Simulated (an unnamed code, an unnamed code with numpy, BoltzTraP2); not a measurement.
# Band extrema and thermoelectric coefficients of ZnCdSe2, part 2 of 3

Aim: where do the bands of ZnCdSe2 have their extrema, how heavy are electrons and holes, and what Seebeck coefficient follows?

unnamed code; DFT PBEsol, scalar-relativistic, plane waves, PAW.

So far, gap on the ground-state mesh (eV): step 2 (a first look on a coarse mesh) 0.541; step 3 (relaxing the structure) 0.657; step 4 (tight relaxation) 0.656. The relaxed cell has a = 4.124, c = 6.831 Å (conventional setting).

### 5. Bands over the whole zone

A mesh of 18×18×8 points at fixed density shows where the extrema lie and feeds the interpolation.

The input, input.yaml:

```yaml
crystal:
  lattice:
    - [4.1235685875, -2.817e-07, 0.0]
    - [-2.0617840497, 3.5711152919, 0.0]
    - [0.0, 0.0, 6.8311577852]
  atoms:
    - { symbol: Zn, position: [0.0, 0.0, 0.0011641996] }
    - { symbol: Cd, position: [0.6666666667, 0.3333333333, 0.4933257001] }
    - { symbol: Se, position: [0.6666666667, 0.3333333333, 0.1093128349] }
    - { symbol: Se, position: [0.0, 0.0, 0.6441972654] }
kpoints:
  mp_grid: { grid: [12, 12, 6] }
  band_path:
    path:
      - [[0.0, 0.0, 0.0], [0.5, 0.0, 0.0], [0.33333333, 0.33333333, 0.0], [0.0, 0.0, 0.0], [0.0, 0.0, 0.5], [0.5, 0.0, 0.5], [0.33333333, 0.33333333, 0.5], [0.0, 0.0, 0.5]]
      - [[0.5, 0.0, 0.5], [0.5, 0.0, 0.0]]
      - [[0.33333333, 0.33333333, 0.5], [0.33333333, 0.33333333, 0.0]]
    npoints: 8
hamiltonian:
  xc: pbesol
scf:
  occupations: { method: gaussian, width: 0.01 }
  n_extra_bands: 10
output:
  eigenvalues: true
  boltztrap: { nscf_kmesh: [18, 18, 8] }
checkpoint:
  read: start.run
  write: ck
  compress: false
  write_wavefunctions: false
  write_every: 100000
```

Run with:

```
dft run input.yaml --threads 2 --pin off --max-ram 5120MiB --backend cpu --events-out ev --progress --plain --runs-dir out
```

Numbers of over 12 decimals in the logs are rounded to 6 here.

The log of the run:

```text
Warning: checkpoint.read: basis.xc_grid differs: saved 2, current 1 (points along each axis for each point of the dense box; where the key is left out runs that use forces, runs that use the stress, dielectric runs by a finite field, finite-displacement phonons, runs of phonons.displacement_patterns under a GGA or a meta-GGA, phonons by method: dfpt, dielectric runs by the response, runs on support functions, runs on [...]
[...]
Crystal: 4 atoms, lattice volume = 100.594 Å³
Basis set: ecut = 420 eV, 1967 PW (Γ)
Bands: 42, of which v1, the nominal top of the filled ones, is band 32 counted from 1 (31 counted from 0)
Symmetry: 6 space group operations
[...]
k-points: 100 of 864 (time reversal used)
[...]
SCF iter   2: F=-22315.756214 eV  HF=-22315.756214 eV  |F-HF|=0.00e0  |Δ(HF+E_count)|=   4.37e-9  Δρ=3.99e-7  dr2=6.29e-11  ethr=1.00e-12  ⟨swp⟩=5.4  Hψ=14235  notcnv=0
SCF 1 converged in 2 iterations: F = -22315.756214 eV  dr2 = 6.29e-11
[...]
NSCF: frozen V_eff on 75 k-points
[...]
SCF converged after 2 iterations
Free energy (F): -22315.756214 eV
[...]
Internal energy: -22315.756214 eV  (E = F + TS)
E sigma→0 (E₀):  -22315.756214 eV
Fermi energy:    7.633026 eV
[...]
--- Band table (eV; the first three rows and the last of 100) ---
  k-point 0: bands = [... 28 lower, 6.2915, 7.0377, 7.3050, 7.3050, 7.9610, 9.5371, 12.8766, 12.8766, ... 6 higher]
  k-point 1: bands = [... 28 lower, 6.3337, 6.3337, 7.2508, 7.2508, 8.5912, 9.6234, 12.8332, 12.9140, ... 6 higher]
  k-point 2: bands = [... 28 lower, 6.4369, 6.4369, 7.1238, 7.1238, 9.1735, 9.9261, 12.5057, 13.0165, ... 6 higher]
  k-point 99: bands = [... 28 lower, 4.1887, 4.7138, 5.8484, 5.9939, 10.7647, 10.9236, 12.6206, 13.2138, ... 6 higher]
```

Run time: 55 s. Hardware: 2 threads of AMD EPYC 7R43, shared host; peak memory 0.81 GiB; 1.8 min of CPU time.

Numbers from this step:

* energy per atom: -5578.9391 eV

Electronic bands along the path, in eV, zero at the Fermi level of the run; v1 is the highest filled band, c1 the lowest empty one:

| point | v4 | v3 | v2 | v1 | c1 | c2 | c3 | c4 |
| --- | --- | --- | --- | --- | --- | --- | --- | --- |
| Γ | -1.34 | -0.59 | -0.33 | -0.33 | 0.33 | 1.90 | 5.24 | 5.24 |
| M | -3.46 | -2.52 | -2.03 | -1.14 | 2.52 | 3.03 | 4.19 | 5.88 |
| K | -3.92 | -2.64 | -2.55 | -2.26 | 3.38 | 4.55 | 4.68 | 6.41 |
| Γ | -1.34 | -0.59 | -0.33 | -0.33 | 0.33 | 1.90 | 5.24 | 5.24 |
| A | -1.13 | -1.13 | -0.59 | -0.59 | 1.69 | 2.52 | 4.81 | 5.46 |
| L | -2.18 | -2.09 | -1.91 | -1.60 | 2.18 | 2.49 | 3.91 | 4.67 |
| H | -3.44 | -2.92 | -1.78 | -1.64 | 3.13 | 3.29 | 4.99 | 5.58 |
| A | -1.13 | -1.13 | -0.59 | -0.59 | 1.69 | 2.52 | 4.81 | 5.46 |
| jump to L | -2.18 | -2.09 | -1.91 | -1.60 | 2.18 | 2.49 | 3.91 | 4.67 |
| M | -3.46 | -2.52 | -2.03 | -1.14 | 2.52 | 3.03 | 4.19 | 5.88 |
| jump to H | -3.44 | -2.92 | -1.78 | -1.64 | 3.13 | 3.29 | 4.99 | 5.58 |
| K | -3.92 | -2.64 | -2.55 | -2.26 | 3.38 | 4.55 | 4.68 | 6.41 |

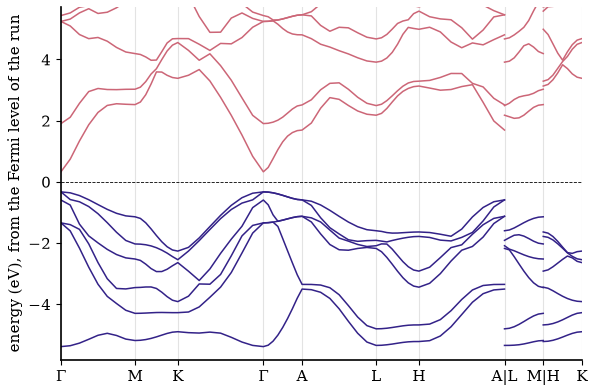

Electronic bands along the path; lines of filled and empty bands in two colours.

The path shows a direct gap of 0.66 eV (valence top at Γ, conduction bottom at Γ).

### 6. Curvature at the band edges

Central differences along 13 directions give the curvature at each extremum. Two step lengths are used, which the caption names.

input.yaml, the sections that differ from step 5:

```yaml
kpoints:
  mp_grid: { grid: [12, 12, 6] }
output:
  eigenvalues: true
  eigenstates:
    kpoints:
      - [0.0, 0.0, 0.0]
      - [0.005250291, -0.002625145, 0.0]
      - [0.0, 0.004546885, 0.0]
      - [0.0, 0.0, 0.0086977]
      - [0.003712516, 0.001358876, 0.0]
      - [0.003712516, -0.005071391, 0.0]
      - [0.003712516, -0.001856258, 0.006150203]
      - [0.003712516, -0.001856258, -0.006150203]
      [... 98 more points cut here ...]
# crystal, hamiltonian, scf, checkpoint: as in step 5
```

The log of the run:

```text
[...]
Crystal: 4 atoms, lattice volume = 100.594 Å³
Basis set: ecut = 420 eV, 1967 PW (Γ)
Bands: 42, of which v1, the nominal top of the filled ones, is band 32 counted from 1 (31 counted from 0)
Symmetry: 6 space group operations
[...]
k-points: 100 of 864 (time reversal used)
[...]
SCF iter   2: F=-22315.756214 eV  HF=-22315.756214 eV  |F-HF|=0.00e0  |Δ(HF+E_count)|=   4.37e-9  Δρ=3.99e-7  dr2=6.29e-11  ethr=1.00e-12  ⟨swp⟩=5.4  Hψ=14235  notcnv=0
SCF 1 converged in 2 iterations: F = -22315.756214 eV  dr2 = 6.29e-11
[...]
SCF converged after 2 iterations
Free energy (F): -22315.756214 eV
[...]
Internal energy: -22315.756214 eV  (E = F + TS)
E sigma→0 (E₀):  -22315.756214 eV
Fermi energy:    7.633026 eV
[...]
--- Band table (eV; the first three rows and the last of 100) ---
  k-point 0: bands = [... 28 lower, 6.2915, 7.0377, 7.3050, 7.3050, 7.9610, 9.5371, 12.8766, 12.8766, ... 6 higher]
  k-point 1: bands = [... 28 lower, 6.3337, 6.3337, 7.2508, 7.2508, 8.5912, 9.6234, 12.8332, 12.9140, ... 6 higher]
  k-point 2: bands = [... 28 lower, 6.4369, 6.4369, 7.1238, 7.1238, 9.1735, 9.9261, 12.5057, 13.0165, ... 6 higher]
  k-point 99: bands = [... 28 lower, 4.1887, 4.7138, 5.8484, 5.9939, 10.7647, 10.9236, 12.6206, 13.2138, ... 6 higher]
```

Elapsed: 29 s, on 2 threads; peak memory 0.62 GiB.

This step gave:

```yaml
gap: 0.656 eV
least_direct_gap_at_the_extrema: 0.656 eV
```

Principal masses from central differences at 0.008 and 0.03 1/Å; none where several bands meet, where no mass tensor could be fitted or where the gap at the point is too small for a parabola. Band extrema:

| band | point | k1 | k2 | k3 | valleys in the zone | degeneracy | E - E_VBM (eV) | direct gap there (eV) | m1 (m_e) | m2 (m_e) | m3 (m_e) | DOS mass of one valley (m_e) | conductivity mass (m_e) | non-parabolicity (1/eV) |
| --- | --- | --- | --- | --- | --- | --- | --- | --- | --- | --- | --- | --- | --- | --- |
| conduction | Γ | 0 | 0 | 0 | 1 | 1 | 0.656 | 0.656 | 0.0682 | 0.0682 | 0.0747 | 0.0703 | 0.0702 | 1.3 |
| valence | Γ | 0 | 0 | 0 | 1 | 2 | 0 | 0.656 | - | - | - | - | - | - |

Cartesian directions of the cell. Directional masses, by row:

| band | point | branch from the edge | offset from the edge (eV) | m along 100 (m_e) | m along 010 (m_e) | m along 001 (m_e) | m along 110 (m_e) | m along 101 (m_e) | m along 011 (m_e) | m along 111 (m_e) |
| --- | --- | --- | --- | --- | --- | --- | --- | --- | --- | --- |
| conduction | Γ | 1 | 0 | 0.0682 | 0.0682 | 0.0747 | 0.0682 | 0.0713 | 0.0713 | 0.0702 |
| valence | Γ | 1 | 0 | 1.46 | 1.47 | 1.57 | 1.47 | 1.51 | 1.48 | 1.52 |
| valence | Γ | 2 | 0 | 0.0702 | 0.0702 | 1.57 | 0.0702 | 0.135 | 0.135 | 0.103 |

Band alignment, in eV, zero at the valence-band maximum:

|  | energy (eV) |
| --- | --- |
| conduction Γ | 0.66 |
| valence Γ | 0.00 |
| valence Γ | 0.00 |

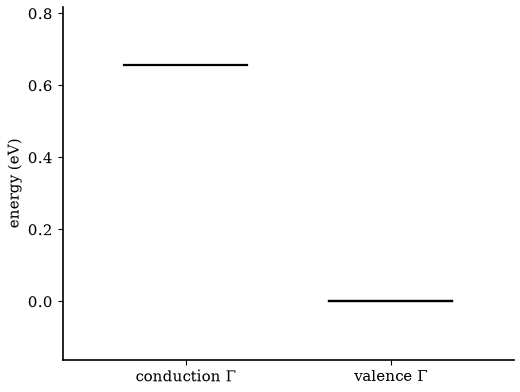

Band alignment.

The refined gap is 0.656 eV, within a few meV of the value on the ground-state mesh.

### 7. Boltzmann transport at constant relaxation time

Boltzmann transport with one relaxation time: doping only moves the chemical potential, and τ drops out of the Seebeck and Hall coefficients.

This step: DFT PBEsol, scalar-relativistic, plane waves, PAW (unnamed code with numpy post-processing).

This step gave:

```yaml
hole_density_of_states_mass_at_300_k: 1.56 m_e, all valleys
electron_density_of_states_mass_at_300_k: 0.0817 m_e, all valleys; rough where light
gap_used: 0.656 eV
```

Rigid bands, constant relaxation time; rows that the mesh does not resolve are left out; y agrees with x. Transport, by row:

| T (K) | doping (cm^-3, + holes) | mu - E_VBM (eV) | S x (uV/K) | S z (uV/K) | sigma/tau x (1/(Ω m s)) | sigma/tau z (1/(Ω m s)) | kappa_e/tau x (W/(m K s)) | kappa_e/tau z (W/(m K s)) | S² sigma/tau x (W/(m K² s)) | S² sigma/tau z (W/(m K² s)) | R_H, B along z (cm³/C) | Lorenz number (1e-8 V²/K²) | conductivity mass (m_e) | minority/majority carriers | mean S with tau ~ 1/DOS (uV/K) |
| --- | --- | --- | --- | --- | --- | --- | --- | --- | --- | --- | --- | --- | --- | --- | --- |
| 300 | -3.00e20 | 1.617 | -12.1 | -11.5 | 3.01e19 | 2.93e19 | 2.19e14 | 2.15e14 | 4.38e9 | 3.88e9 | -0.0209 | 2.43 | 0.284 | 1.10e-28 | 2 |
| 300 | -1.00e20 | 1.258 | -16.9 | -17.8 | 1.47e19 | 1.48e19 | 1.07e14 | 1.08e14 | 4.18e9 | 4.68e9 | -0.0627 | 2.43 | 0.192 | 3.70e-22 | -1.4 |
| 300 | 1.00e17 | 0.1601 | 756.2 | 748.9 | 3.25e15 | 1.75e15 | 1.78e10 | 9.77e9 | 1.86e9 | 9.84e8 | 199 | 1.83 | 1.02 | 2.70e-8 | 708 |
| 300 | 1.00e18 | 0.1004 | 557.9 | 550.7 | 3.25e16 | 1.75e16 | 1.78e11 | 9.78e10 | 1.01e10 | 5.32e9 | 19.9 | 1.84 | 1.02 | 2.70e-10 | 509.8 |
| 300 | 3.00e18 | 0.0716 | 463.4 | 456.4 | 9.76e16 | 5.26e16 | 5.36e11 | 2.94e11 | 2.10e10 | 1.10e10 | 6.6 | 1.84 | 1.02 | 3.00e-11 | 415.6 |
| 300 | 1.00e19 | 0.0392 | 360.4 | 353.8 | 3.26e17 | 1.75e17 | 1.80e12 | 9.83e11 | 4.24e10 | 2.19e10 | 1.96 | 1.85 | 1.02 | 2.60e-12 | 313.3 |
| 300 | 3.00e19 | 0.0072 | 267.9 | 262.5 | 9.86e17 | 5.24e17 | 5.51e12 | 2.99e12 | 7.08e10 | 3.61e10 | 0.635 | 1.87 | 1.02 | 2.50e-13 | 222.8 |
| 300 | 1.00e20 | -0.0362 | 171.7 | 169.4 | 3.34e18 | 1.74e18 | 1.94e13 | 1.03e13 | 9.83e10 | 4.98e10 | 0.174 | 1.94 | 1.01 | 1.40e-14 | 131.9 |
| 300 | 3.00e20 | -0.0964 | 98 | 98 | 9.88e18 | 5.11e18 | 6.29e13 | 3.22e13 | 9.50e10 | 4.91e10 | 0.0466 | 2.12 | 1.02 | 4.50e-16 | 64.4 |
| 300 | 1.00e21 | -0.2138 | 50.7 | 44.3 | 2.96e19 | 1.48e19 | 2.14e14 | 1.05e14 | 7.61e10 | 2.91e10 | 0.00883 | 2.4 | 1.14 | 1.40e-18 | 15.5 |
| 600 | -3.00e20 | 1.61 | -24.9 | -21.7 | 2.98e19 | 2.91e19 | 4.37e14 | 4.19e14 | 1.86e10 | 1.37e10 | -0.0211 | 2.43 | 0.286 | 1.40e-14 | 4.1 |
| 600 | -1.00e20 | 1.25 | -36.5 | -36.4 | 1.45e19 | 1.46e19 | 2.08e14 | 2.08e14 | 1.93e10 | 1.93e10 | -0.0633 | 2.38 | 0.194 | 4.60e-11 | -3.4 |
| 600 | -3.00e19 | 0.9791 | -62.7 | -65 | 6.04e18 | 5.98e18 | 8.31e13 | 8.20e13 | 2.38e10 | 2.53e10 | -0.212 | 2.29 | 0.14 | 2.90e-8 | -15.5 |
| 600 | -1.00e18 | 0.6348 | -266.9 | -269.1 | 2.90e17 | 2.75e17 | 3.28e12 | 3.15e12 | 2.07e10 | 1.99e10 | -6.4 | 1.89 | 0.0989 | 6.70e-4 | -212.2 |
| 600 | -1.00e17 | 0.5112 | -443 | -450.2 | 3.20e16 | 3.02e16 | 6.77e11 | 5.05e11 | 6.28e9 | 6.12e9 | -58.7 | 3.29 | - | 0.068 | -397.7 |
| 600 | 1.00e17 | 0.3725 | 243.3 | 14.2 | 5.67e15 | 3.89e15 | 1.94e12 | 1.38e12 | 3.35e8 | 789000 | -79 | 57.5 | - | 0.07 | -603 |
| 600 | 1.00e18 | 0.257 | 634.9 | 621.7 | 3.24e16 | 1.69e16 | 6.89e11 | 4.93e11 | 1.30e10 | 6.53e9 | 14.4 | 3.82 | 1.04 | 8.00e-4 | 41.8 |
| 600 | 3.00e18 | 0.2 | 550.3 | 545.2 | 9.64e16 | 5.00e16 | 1.19e12 | 6.52e11 | 2.92e10 | 1.49e10 | 4.99 | 2.08 | 1.04 | 8.90e-5 | 404.2 |
| 600 | 1.00e19 | 0.1369 | 448 | 443.9 | 3.21e17 | 1.66e17 | 3.63e12 | 1.86e12 | 6.44e10 | 3.28e10 | 1.49 | 1.88 | 1.05 | 7.90e-6 | 385.5 |
| 600 | 3.00e19 | 0.0777 | 354.5 | 350.6 | 9.62e17 | 4.98e17 | 1.09e13 | 5.52e12 | 1.21e11 | 6.12e10 | 0.491 | 1.87 | 1.05 | 8.30e-7 | 300 |
| 600 | 1.00e20 | 0.0072 | 254.3 | 250.8 | 3.19e18 | 1.64e18 | 3.69e13 | 1.86e13 | 2.07e11 | 1.03e11 | 0.14 | 1.92 | 1.05 | 6.40e-8 | 201.6 |
| 600 | 3.00e20 | -0.0718 | 170.2 | 166.6 | 9.39e18 | 4.80e18 | 1.15e14 | 5.75e13 | 2.72e11 | 1.33e11 | 0.0409 | 2.03 | 1.08 | 4.60e-9 | 118.6 |
| 600 | 1.00e21 | -0.199 | 100.2 | 96.4 | 2.90e19 | 1.43e19 | 3.89e14 | 1.99e14 | 2.91e11 | 1.33e11 | 0.0091 | 2.25 | 1.17 | 1.20e-10 | 52.2 |
| 900 | -1.00e20 | 1.236 | -55.1 | -54.5 | 1.42e19 | 1.43e19 | 2.99e14 | 2.95e14 | 4.30e10 | 4.24e10 | -0.0642 | 2.33 | 0.198 | 3.40e-7 | -4.6 |
| 900 | -3.00e19 | 0.9599 | -93.2 | -95.6 | 5.80e18 | 5.74e18 | 1.14e14 | 1.12e14 | 5.04e10 | 5.24e10 | -0.215 | 2.18 | 0.146 | 4.00e-5 | -31.1 |
| 900 | -1.00e19 | 0.7915 | -151.1 | -154 | 2.31e18 | 2.24e18 | 4.21e13 | 4.12e13 | 5.27e10 | 5.32e10 | -0.648 | 2.03 | 0.123 | 0.001 | -91.1 |
| 900 | -3.00e18 | 0.6616 | -232.7 | -236.8 | 7.71e17 | 7.41e17 | 1.53e13 | 1.39e13 | 4.18e10 | 4.16e10 | -2.12 | 2.16 | 0.113 | 0.018 | -175 |
| 900 | -1.00e18 | 0.5755 | -292.8 | -304.7 | 3.08e17 | 2.93e17 | 1.14e13 | 8.18e12 | 2.64e10 | 2.72e10 | -5.37 | 3.78 | - | 0.14 | -251.6 |
| 900 | -1.00e17 | 0.5068 | -282 | -329.4 | 1.46e17 | 1.34e17 | 1.63e13 | 9.65e12 | 1.16e10 | 1.45e10 | -10.5 | 11.1 | - | 0.8 | -322.7 |
| 900 | 1.00e17 | 0.4895 | -252.7 | -319.5 | 1.23e17 | 1.11e17 | 1.86e13 | 1.09e13 | 7.87e9 | 1.13e10 | -11.7 | 15 | - | 0.8 | -340.2 |
| 900 | 1.00e18 | 0.4244 | 30.9 | -138.7 | 8.37e16 | 6.40e16 | 2.62e13 | 1.70e13 | 79900000 | 1.23e9 | -9.65 | 33.4 | - | 0.15 | -403.4 |
| 900 | 3.00e18 | 0.3501 | 417.1 | 292.4 | 1.12e17 | 6.56e16 | 2.05e13 | 1.67e13 | 1.96e10 | 5.60e9 | 0.344 | 22.1 | 0.894 | 0.023 | -436.4 |
| 900 | 1.00e19 | 0.2577 | 484.6 | 464.2 | 3.12e17 | 1.62e17 | 1.20e13 | 9.14e12 | 7.33e10 | 3.48e10 | 1.1 | 4.68 | 1.08 | 0.0021 | -190 |
| 900 | 3.00e19 | 0.1709 | 409.3 | 404.7 | 9.19e17 | 4.68e17 | 1.79e13 | 1.04e13 | 1.54e11 | 7.67e10 | 0.406 | 2.23 | 1.1 | 2.30e-4 | 199.5 |
| 900 | 1.00e20 | 0.0714 | 310.1 | 307.6 | 3.04e18 | 1.54e18 | 5.32e13 | 2.82e13 | 2.92e11 | 1.46e11 | 0.12 | 1.96 | 1.11 | 1.90e-5 | 235.6 |
| 900 | 3.00e20 | -0.0307 | 222.4 | 220.6 | 8.96e18 | 4.52e18 | 1.59e14 | 8.41e13 | 4.43e11 | 2.20e11 | 0.0367 | 1.99 | 1.13 | 1.70e-6 | 162.3 |
| 900 | 1.00e21 | -0.1762 | 139.5 | 140.7 | 2.83e19 | 1.41e19 | 5.26e14 | 2.83e14 | 5.51e11 | 2.79e11 | 0.00904 | 2.1 | 1.2 | 7.90e-8 | 87.8 |

Mean of the diagonal. The Seebeck coefficient by p-type doping:

| p-type doping (cm^-3) | 300 K (μV/K) | 600 K (μV/K) | 900 K (μV/K) |
| --- | --- | --- | --- |
| 1.0e17 | 754 | 167 | -275 |
| 1.0e18 | 556 | 630 | -25.6 |
| 3.0e18 | 461 | 549 | 376 |
| 1.0e19 | 358 | 447 | 478 |
| 3.0e19 | 266 | 353 | 408 |
| 1.0e20 | 171 | 253 | 309 |
| 3.0e20 | 98 | 169 | 222 |
| 1.0e21 | 48.6 | 98.9 | 140 |

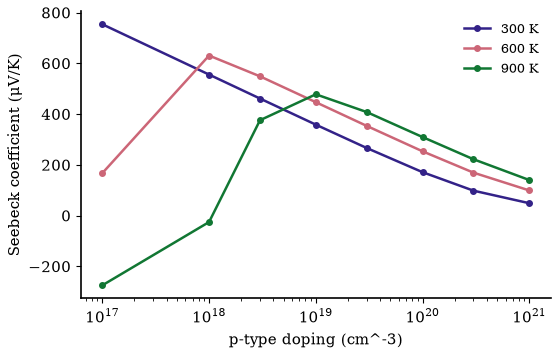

Seebeck coefficient, plotted against p-type doping.

The density of states has structure finer than the step of the table below, so its rows give means over 0.25 eV, whole bins alone (the curve runs from -1.5 to 2.14 eV). Peaks (eV: height): -1.340: 6.30.

Table of density of states by energy, zero at the valence-band maximum; means over each step:

| energy (eV) | density of states (states/eV/cell) |
| --- | --- |
| -1.25 | 4.63 |
| -1.00 | 3.28 |
| -0.75 | 2.11 |
| -0.50 | 1.46 |
| -0.25 | 0.934 |
| 0.00 | 0.164 |
| 0.25 | 0 |
| 0.50 | 0 |
| 0.75 | 0.00519 |
| 1.00 | 0.0182 |
| 1.25 | 0.0358 |
| 1.50 | 0.0635 |
| 1.75 | 0.103 |
| 2.00 | 0.175 |

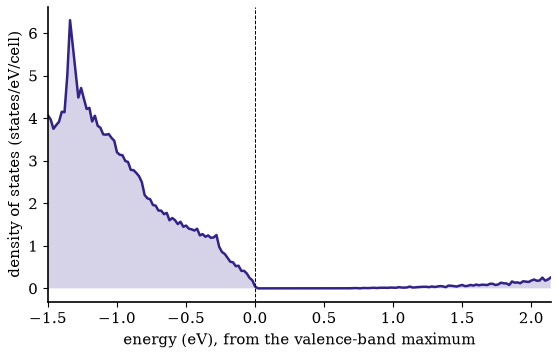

Density of states, plotted against energy.

The hot, lightly doped rows show conduction by both carriers. Its onset is set by the gap, which a semilocal level does not get right.

Settings: bands on 18×18×8 points, 1508 star functions (5 a point), sums on 90×90×48; no shift of the gap.

The thermal density-of-states mass of electrons, 0.082 mₑ, differs from 0.070 mₑ from the curvature and the valley count: the sum on the mesh is rough for so light a band.

(Part 2 of 3 ends here.)

[Launcher and loader lines and one remark on files are left out of these logs.]

[Logs are printed without paths, hosts, clocks, repeated set-up lines and the standing remarks that a program may print on its own settings, such as how far it seeks lower states.]

[Hosts, paths, dates, database ids (printed as entryN), source tags and the programs' standing remarks are cut or masked in the printed files.]
